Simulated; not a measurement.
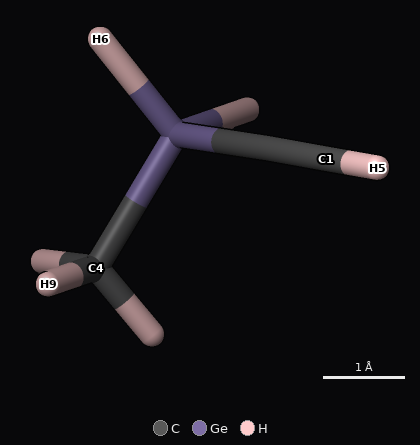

The input geometry (stick view, seen at a tilt; atoms are numbered from 1 in the order of the input). Sticks mark near contacts. Bond lengths as drawn: C–C 1.21 Å, C–Ge 1.91 to 1.95 Å, C–H 1.07 to 1.09 Å and Ge–H 1.54 Å.

## C3H6Ge: molecular dynamics (part 1 of 2)

The run: molecular dynamics of C3H6Ge. Method and program: RKS r2SCAN-d3bjatm/6-31G*.

The geometry comes from this level: PBE0-D4/def2-TZVP. Figures and captions count atoms from 1; the log counts them from 0 in places.

Output:
```
Functional definition: r2SCAN
  name "r2SCAN"
  cite "Furness, Kaplan, Ning, Perdew & Sun, J. Phys. Chem. Lett. 11, 8208 (2020) doi:10.1021/acs.jpclett.0c02405"
  cite "Furness, Kaplan, Ning, Perdew & Sun, J. Phys. Chem. Lett. 11, 9248 (2020) doi:10.1021/acs.jpclett.0c03077"
  parent r2scan
  parameter k0 = 0.174
  parameter k1 = 0.065
  parameter a1 = 4.9479
  exchange = r2scan_x(k0 = k0, k1 = k1, a1 = a1)
  correlation = r2scan_c
1120 factors; their error is unknown
mean field evaluation 1: about -59707.1630 eV, gradient 5.7e1 eV
mean field evaluation 2: about -59702.0557 eV, gradient 7.2e1 eV
mean field evaluation 4: about -59714.7050 eV, gradient 8.5e0 eV
mean field evaluation 8: about -59714.8933 eV, gradient 3.8e-1 eV
mean field evaluation 16: about -59714.8503 eV, gradient 1.4e-4 eV
mean field -59714.85026554 eV, -2194.4802710793 hartree, gradient 4.2e-5 eV, S^2 0.000000; 0 other end points of the search recorded, 0 dependent functions left out
the calculation of the forces begins
reference -59714.85027577 eV, -2194.4802714551 hartree; 28, 28 occupied and 64, 64 virtual orbitals, 1120 factors
md step     0: t =     0.00 fs  T =  1500.0 K  F+E_penalty+E_count = -59714.90294180 eV  E_kin = 1.551120 eV  conserved = -59713.35182182 eV  (28 SCF iters)
these checks for a lower state are left out or cut short: starts, cluster_reference, orbital_swaps, neighbouring_geometries, increment
1120 factors; their error is unknown
mean field -59714.68864273 eV, -2194.4743315506 hartree, gradient 1.1e-5 eV, S^2 0.000000; 0 other end points of the search recorded, 0 dependent functions left out
the calculation of the forces begins
reference -59714.68865298 eV, -2194.4743319273 hartree; 28, 28 occupied and 64, 64 virtual orbitals, 1120 factors
md step     1: t =     1.00 fs  T =  1356.0 K  F+E_penalty+E_count = -59714.74141964 eV  E_kin = 1.402195 eV  conserved = -59713.33922475 eV  (31 SCF iters, 3 dispersion substeps)
[... from here on the SCF iterations and repeated set-up lines of each step are left out, up to the last step ...]
md step     2: t =     2.00 fs  T =  1100.9 K  F+E_penalty+E_count = -59714.45654388 eV  E_kin = 1.138430 eV  conserved = -59713.31811438 eV  (31 SCF iters, 3 dispersion substeps)
md step     3: t =     3.00 fs  T =   981.4 K  F+E_penalty+E_count = -59714.33826028 eV  E_kin = 1.014808 eV  conserved = -59713.32345189 eV  (31 SCF iters, 3 dispersion substeps)
md step     4: t =     4.00 fs  T =   972.9 K  F+E_penalty+E_count = -59714.34032272 eV  E_kin = 1.006098 eV  conserved = -59713.33422511 eV  (31 SCF iters, 3 dispersion substeps)
md step     5: t =     5.00 fs  T =   938.0 K  F+E_penalty+E_count = -59714.30569762 eV  E_kin = 0.970001 eV  conserved = -59713.33569634 eV  (31 SCF iters, 3 dispersion substeps)
md step     6: t =     6.00 fs  T =   836.8 K  F+E_penalty+E_count = -59714.19762300 eV  E_kin = 0.865340 eV  conserved = -59713.33228344 eV  (31 SCF iters, 3 dispersion substeps)
md step     7: t =     7.00 fs  T =   711.2 K  F+E_penalty+E_count = -59714.06229756 eV  E_kin = 0.735460 eV  conserved = -59713.32683707 eV  (31 SCF iters, 3 dispersion substeps)
md step     8: t =     8.00 fs  T =   632.5 K  F+E_penalty+E_count = -59713.97768498 eV  E_kin = 0.654092 eV  conserved = -59713.32359306 eV  (31 SCF iters, 3 dispersion substeps)
md step     9: t =     9.00 fs  T =   627.2 K  F+E_penalty+E_count = -59713.97925162 eV  E_kin = 0.648584 eV  conserved = -59713.33066748 eV  (31 SCF iters, 3 dispersion substeps)
md step    10: t =    10.00 fs  T =   603.3 K  F+E_penalty+E_count = -59713.96334523 eV  E_kin = 0.623848 eV  conserved = -59713.33949751 eV  (31 SCF iters, 3 dispersion substeps)
md step    11: t =    11.00 fs  T =   482.4 K  F+E_penalty+E_count = -59713.82751899 eV  E_kin = 0.498814 eV  conserved = -59713.32870541 eV  (31 SCF iters, 3 dispersion substeps)
md step    12: t =    12.00 fs  T =   403.2 K  F+E_penalty+E_count = -59713.73269480 eV  E_kin = 0.416890 eV  conserved = -59713.31580432 eV  (31 SCF iters, 3 dispersion substeps)
md step    13: t =    13.00 fs  T =   506.6 K  F+E_penalty+E_count = -59713.85055742 eV  E_kin = 0.523826 eV  conserved = -59713.32673117 eV  (32 SCF iters, 3 dispersion substeps)
md step    14: t =    14.00 fs  T =   676.0 K  F+E_penalty+E_count = -59714.03645212 eV  E_kin = 0.699036 eV  conserved = -59713.33741569 eV  (31 SCF iters, 3 dispersion substeps)
md step    15: t =    15.00 fs  T =   761.4 K  F+E_penalty+E_count = -59714.12328431 eV  E_kin = 0.787297 eV  conserved = -59713.33598689 eV  (31 SCF iters, 3 dispersion substeps)
md step    16: t =    16.00 fs  T =   758.2 K  F+E_penalty+E_count = -59714.11602736 eV  E_kin = 0.784062 eV  conserved = -59713.33196515 eV  (31 SCF iters, 3 dispersion substeps)
md step    17: t =    17.00 fs  T =   723.7 K  F+E_penalty+E_count = -59714.07806235 eV  E_kin = 0.748324 eV  conserved = -59713.32973824 eV  (30 SCF iters, 3 dispersion substeps)
md step    18: t =    18.00 fs  T =   706.5 K  F+E_penalty+E_count = -59714.05736235 eV  E_kin = 0.730583 eV  conserved = -59713.32677909 eV  (30 SCF iters, 3 dispersion substeps)
md step    19: t =    19.00 fs  T =   752.3 K  F+E_penalty+E_count = -59714.10378697 eV  E_kin = 0.777925 eV  conserved = -59713.32586242 eV  (30 SCF iters, 3 dispersion substeps)
md step    20: t =    20.00 fs  T =   872.5 K  F+E_penalty+E_count = -59714.23153474 eV  E_kin = 0.902268 eV  conserved = -59713.32926646 eV  (31 SCF iters, 3 dispersion substeps)
md step    21: t =    21.00 fs  T =  1032.0 K  F+E_penalty+E_count = -59714.39878326 eV  E_kin = 1.067196 eV  conserved = -59713.33158732 eV  (32 SCF iters, 3 dispersion substeps)
md step    22: t =    22.00 fs  T =  1173.2 K  F+E_penalty+E_count = -59714.55255137 eV  E_kin = 1.213216 eV  conserved = -59713.33933550 eV  (30 SCF iters, 3 dispersion substeps)
md step    23: t =    23.00 fs  T =  1205.5 K  F+E_penalty+E_count = -59714.58537177 eV  E_kin = 1.246571 eV  conserved = -59713.33880037 eV  (30 SCF iters, 3 dispersion substeps)
md step    24: t =    24.00 fs  T =  1126.4 K  F+E_penalty+E_count = -59714.49625481 eV  E_kin = 1.164757 eV  conserved = -59713.33149830 eV  (30 SCF iters, 3 dispersion substeps)
md step    25: t =    25.00 fs  T =  1016.1 K  F+E_penalty+E_count = -59714.38033280 eV  E_kin = 1.050773 eV  conserved = -59713.32955993 eV  (31 SCF iters, 3 dispersion substeps)
md step    26: t =    26.00 fs  T =   917.6 K  F+E_penalty+E_count = -59714.27669319 eV  E_kin = 0.948913 eV  conserved = -59713.32777982 eV  (32 SCF iters, 3 dispersion substeps)
md step    27: t =    27.00 fs  T =   854.2 K  F+E_penalty+E_count = -59714.21018882 eV  E_kin = 0.883266 eV  conserved = -59713.32692286 eV  (31 SCF iters, 3 dispersion substeps)
md step    28: t =    28.00 fs  T =   832.3 K  F+E_penalty+E_count = -59714.18979452 eV  E_kin = 0.860619 eV  conserved = -59713.32917586 eV  (31 SCF iters, 3 dispersion substeps)
md step    29: t =    29.00 fs  T =   823.5 K  F+E_penalty+E_count = -59714.18319449 eV  E_kin = 0.851556 eV  conserved = -59713.33163851 eV  (31 SCF iters, 3 dispersion substeps)
these checks for a lower state are left out or cut short: starts, cluster_reference, orbital_swaps, neighbouring_geometries, increment
1120 factors; their error is unknown
mean field -59714.10846048 eV, -2194.4530102462 hartree, gradient 1.2e-5 eV, S^2 0.000000; 0 other end points of the search recorded, 0 dependent functions left out
the calculation of the forces begins
reference -59714.10847066 eV, -2194.4530106202 hartree; 28, 28 occupied and 64, 64 virtual orbitals, 1120 factors
1120 factors; their error is unknown
mean field evaluation 256: about -59714.1446 eV, gradient 6.2e-1 eV
mean field -59714.10846048 eV, -2194.4530102462 hartree, gradient 1.3e-5 eV, S^2 0.000000; 1 other end points of the search recorded, 0 dependent functions left out
the calculation of the forces begins
reference -59714.10847066 eV, -2194.4530106202 hartree; 28, 28 occupied and 64, 64 virtual orbitals, 1120 factors
md step    30: t =    30.00 fs  T =   804.2 K  F+E_penalty+E_count = -59714.16038857 eV  E_kin = 0.831637 eV  conserved = -59713.32875160 eV  (29 SCF iters, 3 dispersion substeps)
```

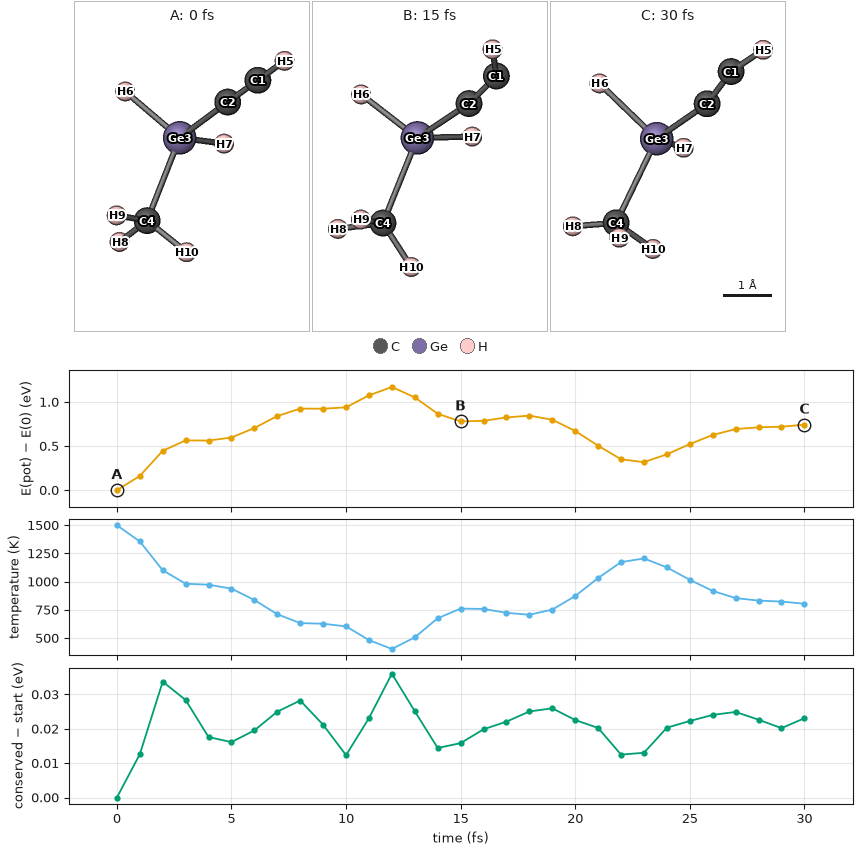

Frames of the molecular dynamics (ball-and-stick, seen at a tilt) above the curves, on which the letters mark them. The trajectory kept here has 31 frames over 30 fs. The temperature starts at 1500 K, ranges from 403 to 1500 K and averages 897 K over the second half. The potential energy ends 0.743 eV above its first value. The conserved quantity stays within 0.036 eV. After an unweighted best fit of the last frame on the first, the root-mean-square displacement is 0.40 Å, and H10 has moved furthest (0.70 Å).

```
Total energy: -59714.16039874 eV, -2194.4549189421 hartree
Atom 0 at     0.888712     2.260656    -1.259033 Å, force    -1.139746    -1.816360     0.708163 eV/Å
Atom 1 at     0.274517     1.306835    -0.810129 Å, force    -0.318102    -0.193092     0.116789 eV/Å
Atom 2 at    -0.788700     0.087273     0.200374 Å, force     0.459945     1.184480     2.799056 eV/Å
Atom 3 at     0.085968    -1.583444     0.825725 Å, force     1.885795     1.316942    -3.526611 eV/Å
Atom 4 at     1.305570     2.947090    -1.895045 Å, force     1.067806     1.559547    -0.997554 eV/Å
Atom 5 at    -1.168638     1.027801     1.538002 Å, force     0.248505    -0.878623    -1.284851 eV/Å
Atom 6 at    -2.097585    -0.440420    -0.334511 Å, force    -0.426657     0.220734    -0.693215 eV/Å
Atom 7 at    -0.310503    -1.894817     1.736387 Å, force    -0.325926    -0.516702     1.884027 eV/Å
Atom 8 at     1.233293    -1.547986     0.681789 Å, force    -1.871216    -0.205441     0.716638 eV/Å
Atom 9 at    -0.341489    -2.188279     0.014843 Å, force     0.419596    -0.671487     0.277558 eV/Å
Dipole moment:     0.037986    -0.157395    -0.116911 e Å
```

Trajectory as extended XYZ (Å, eV, eV/Å), 31 frames, from step=0 to step=30:
```
10
Properties=species:S:1:pos:R:3:forces:R:3 step=0 time_fs=0.0 energy=-59714.90294 temperature=1500.0
C     0.9644    2.0823   -1.3484    0.6240   0.6631  -0.5382
C     0.2589    1.3219   -0.7341   -0.8060  -0.8452   0.6897
Ge   -0.8317    0.0984    0.2384    0.1719   0.1596  -0.1369
C     0.2138   -1.4904    0.6556   -0.0545   0.0485  -0.0049
H     1.5855    2.7570   -1.8916    0.0761   0.0851  -0.0678
H    -1.3066    0.8080    1.5166   -0.0287   0.0126   0.0426
H    -2.0468   -0.2449   -0.6382   -0.0483  -0.0154  -0.0147
H    -0.3939   -2.2048    1.2123   -0.0777  -0.0943   0.0727
H     1.0806   -1.2178    1.2578    0.1040   0.0392   0.0732
H     0.5589   -1.9610   -0.2653    0.0392  -0.0530  -0.1156
10
Properties=species:S:1:pos:R:3:forces:R:3 step=1 time_fs=1.0 energy=-59714.74142 temperature=1356.0
C     0.9602    2.0896   -1.3554   -0.9963  -1.1197   0.8912
C     0.2565    1.3181   -0.7414   -0.3771  -0.3762   0.4012
Ge   -0.8300    0.0994    0.2404    0.3382  -0.5418  -1.5600
C     0.2160   -1.4986    0.6573   -1.9936  -0.7811  -0.3638
H     1.5876    2.7578   -1.8024    1.3553   1.4761  -1.1237
H    -1.3050    0.7651    1.4649   -0.3935   0.5857   1.0696
H    -2.0348   -0.2155   -0.6873    0.1014  -0.0348   0.1941
H    -0.4463   -2.1905    1.2539    0.7866   0.5342  -0.4810
H     1.0527   -1.1896    1.2146    1.2573   0.2643   0.9859
H     0.5530   -2.0020   -0.2525   -0.0784  -0.0066  -0.0136
10
Properties=species:S:1:pos:R:3:forces:R:3 step=2 time_fs=2.0 energy=-59714.45654 temperature=1100.9
C     0.9552    2.0960   -1.3617   -1.8375  -2.0402   1.4593
C     0.2537    1.3141   -0.7484   -0.0364   0.0027   0.1945
Ge   -0.8282    0.1002    0.2423    0.5536  -1.2294  -3.0071
C     0.2166   -1.5074    0.6588   -3.2356  -1.2555  -0.5581
H     1.6026    2.7726   -1.7240    1.9469   2.0957  -1.3972
H    -1.3073    0.7279    1.4234   -0.8006   1.1512   2.1214
H    -2.0218   -0.1864   -0.7346    0.2231  -0.0612   0.3979
H    -0.4911   -2.1711    1.2910    1.4211   0.8454  -0.8413
H     1.0369   -1.1589    1.1809    1.9431   0.4160   1.5165
H     0.5463   -2.0432   -0.2398   -0.1776   0.0752   0.1141
10
Properties=species:S:1:pos:R:3:forces:R:3 step=3 time_fs=3.0 energy=-59714.33826 temperature=981.4
C     0.9487    2.1007   -1.3668   -1.1036  -1.3032   1.0924
C     0.2510    1.3100   -0.7553    0.1290   0.1879   0.1564
Ge   -0.8264    0.1009    0.2438    0.6739  -1.6574  -4.0099
C     0.2146   -1.5172    0.6597   -3.1978  -1.0630  -0.2492
H     1.6363    2.8075   -1.6590    1.1350   1.2481  -0.9006
H    -1.3171    0.7017    1.4023   -1.0665   1.4722   2.7510
H    -2.0067   -0.1579   -0.7780    0.2932  -0.0954   0.5749
H    -0.5224   -2.1436    1.3199    1.7557   0.8640  -0.9753
H     1.0396   -1.1242    1.1617    1.6179   0.1817   1.3468
H     0.5379   -2.0836   -0.2260   -0.2368   0.1651   0.2135
10
Properties=species:S:1:pos:R:3:forces:R:3 step=4 time_fs=4.0 energy=-59714.34032 temperature=972.9
C     0.9413    2.1044   -1.3711    0.3856   0.1987   0.5873
C     0.2483    1.3061   -0.7620    0.1847   0.2459   0.2327
Ge   -0.8244    0.1014    0.2448    0.5368  -1.6534  -4.1763
C     0.2101   -1.5278    0.6605   -2.1912  -0.2638   0.3414
H     1.6808    2.8544   -1.6026   -0.3272  -0.2396  -0.3803
H    -1.3372    0.6896    1.4075   -1.0064   1.3751   2.5870
H    -1.9888   -0.1304   -0.8160    0.3023  -0.1366   0.7105
H    -0.5368   -2.1078    1.3396    1.7792   0.6462  -0.8816
H     1.0578   -1.0878    1.1554    0.5865  -0.4105   0.7279
H     0.5273   -2.1224   -0.2102   -0.2503   0.2380   0.2514
10
Properties=species:S:1:pos:R:3:forces:R:3 step=5 time_fs=5.0 energy=-59714.30570 temperature=938.0
C     0.9342    2.1082   -1.3749    1.5658   1.3682   0.3971
C     0.2458    1.3024   -0.7686    0.2465   0.3047   0.3161
Ge   -0.8224    0.1016    0.2452    0.1529  -1.2997  -3.5919
C     0.2038   -1.5387    0.6616   -0.8945   0.7966   0.7400
H     1.7222    2.8990   -1.5498   -1.4890  -1.3970  -0.1878
H    -1.3669    0.6907    1.4374   -0.6293   0.9401   1.7338
H    -1.9679   -0.1041   -0.8471    0.2508  -0.1840   0.7955
H    -0.5342   -2.0658    1.3508    1.4725   0.2274  -0.5309
H     1.0816   -1.0553    1.1560   -0.4492  -1.0356   0.1068
H     0.5142   -2.1590   -0.1920   -0.2265   0.2792   0.2212
10
Properties=species:S:1:pos:R:3:forces:R:3 step=6 time_fs=6.0 energy=-59714.19762 temperature=836.8
C     0.9284    2.1132   -1.3783    2.1095   1.8783   0.5094
C     0.2435    1.2989   -0.7748    0.3884   0.4501   0.3310
Ge   -0.8204    0.1017    0.2451   -0.3025  -0.8379  -2.6995
C     0.1967   -1.5489    0.6633    0.3596   1.8557   0.6910
H     1.7494    2.9302   -1.4988   -2.0953  -1.9846  -0.2387
H    -1.4027    0.7007    1.4840   -0.1235   0.4100   0.6495
H    -1.9447   -0.0796   -0.8707    0.1446  -0.2364   0.8240
H    -0.5175   -2.0217    1.3569    0.8265  -0.3523   0.1112
H     1.1012   -1.0327    1.1577   -1.1247  -1.4663  -0.3136
H     0.4990   -2.1929   -0.1717   -0.1825   0.2833   0.1359
10
Properties=species:S:1:pos:R:3:forces:R:3 step=7 time_fs=7.0 energy=-59714.06230 temperature=711.2
C     0.9242    2.1197   -1.3813    2.0629   1.7784   0.8117
C     0.2415    1.2958   -0.7808    0.6221   0.7001   0.2553
Ge   -0.8185    0.1017    0.2446   -0.6695  -0.4480  -1.8616
C     0.1900   -1.5576    0.6655    1.4324   2.7400   0.2416
H     1.7565    2.9424   -1.4501   -2.2052  -2.0746  -0.3996
H    -1.4396    0.7147    1.5367    0.3348  -0.0342  -0.2934
H    -1.9201   -0.0574   -0.8863   -0.0077  -0.2919   0.7935
H    -0.4929   -1.9809    1.3640   -0.0351  -0.9744   0.9585
H     1.1099   -1.0242    1.1563   -1.3965  -1.6498  -0.5264
H     0.4820   -2.2241   -0.1501   -0.1381   0.2543   0.0203
10
Properties=species:S:1:pos:R:3:forces:R:3 step=8 time_fs=8.0 energy=-59713.97768 temperature=632.5
C     0.9218    2.1275   -1.3837    1.4822   1.1311   1.1980
C     0.2400    1.2933   -0.7867    0.9094   1.0164   0.1135
Ge   -0.8166    0.1016    0.2439   -0.8884  -0.1848  -1.2023
C     0.1844   -1.5641    0.6679    1.9864   3.2019  -0.2363
H     1.7424    2.9347   -1.4053   -1.8415  -1.6964  -0.5868
H    -1.4733    0.7283    1.5867    0.6738  -0.3379  -0.9668
H    -1.8956   -0.0380   -0.8944   -0.1950  -0.3482   0.7062
H    -0.4687   -1.9495    1.3804   -0.7235  -1.3948   1.6323
H     1.1053   -1.0314    1.1500   -1.2938  -1.5934  -0.5617
H     0.4637   -2.2528   -0.1282   -0.1096   0.2061  -0.0961
10
Properties=species:S:1:pos:R:3:forces:R:3 step=9 time_fs=9.0 energy=-59713.97925 temperature=627.2
C     0.9205    2.1363   -1.3851    0.3434  -0.0724   1.5485
C     0.2392    1.2916   -0.7924    1.1796   1.3208  -0.0388
Ge   -0.8148    0.1014    0.2431   -0.9674  -0.0324  -0.7063
C     0.1804   -1.5681    0.6701    1.5818   2.9917  -0.2563
H     1.7108    2.9108   -1.3660   -0.9164  -0.7680  -0.7333
H    -1.5006    0.7387    1.6274    0.8949  -0.5163  -1.3911
H    -1.8729   -0.0219   -0.8957   -0.4025  -0.4028   0.5707
H    -0.4513   -1.9314    1.4124   -0.8046  -1.3911   1.6092
H     1.0884   -1.0539    1.1382   -0.8013  -1.2923  -0.4179
H     0.4444   -2.2796   -0.1073   -0.1074   0.1628  -0.1848
10
Properties=species:S:1:pos:R:3:forces:R:3 step=10 time_fs=10.0 energy=-59713.96334 temperature=603.3
C     0.9195    2.1451   -1.3853   -1.3016  -1.7585   1.7160
C     0.2394    1.2909   -0.7981    1.3423   1.5065  -0.1263
Ge   -0.8132    0.1013    0.2421   -0.9371   0.0449  -0.3301
C     0.1776   -1.5697    0.6721    0.2240   2.1288   0.1895
H     1.6704    2.8796   -1.3338    0.6002   0.7383  -0.7637
H    -1.5193    0.7442    1.6548    1.0226  -0.6007  -1.6263
H    -1.8541   -0.0096   -0.8915   -0.6097  -0.4530   0.4045
H    -0.4417   -1.9266    1.4598   -0.3266  -1.0199   0.8271
H     1.0637   -1.0888    1.1225    0.1215  -0.7408  -0.0688
H     0.4240   -2.3048   -0.0882   -0.1357   0.1543  -0.2219
```

Time and hardware: the run behind this (10 atoms in its input) took 53 s on 4 threads of Arm Neoverse V1. Command: `dft run in.yaml --threads 4 --pin off --events-out ev --progress --plain --max-ram 10444MiB`. The host was shared with other jobs. The program was a development build.
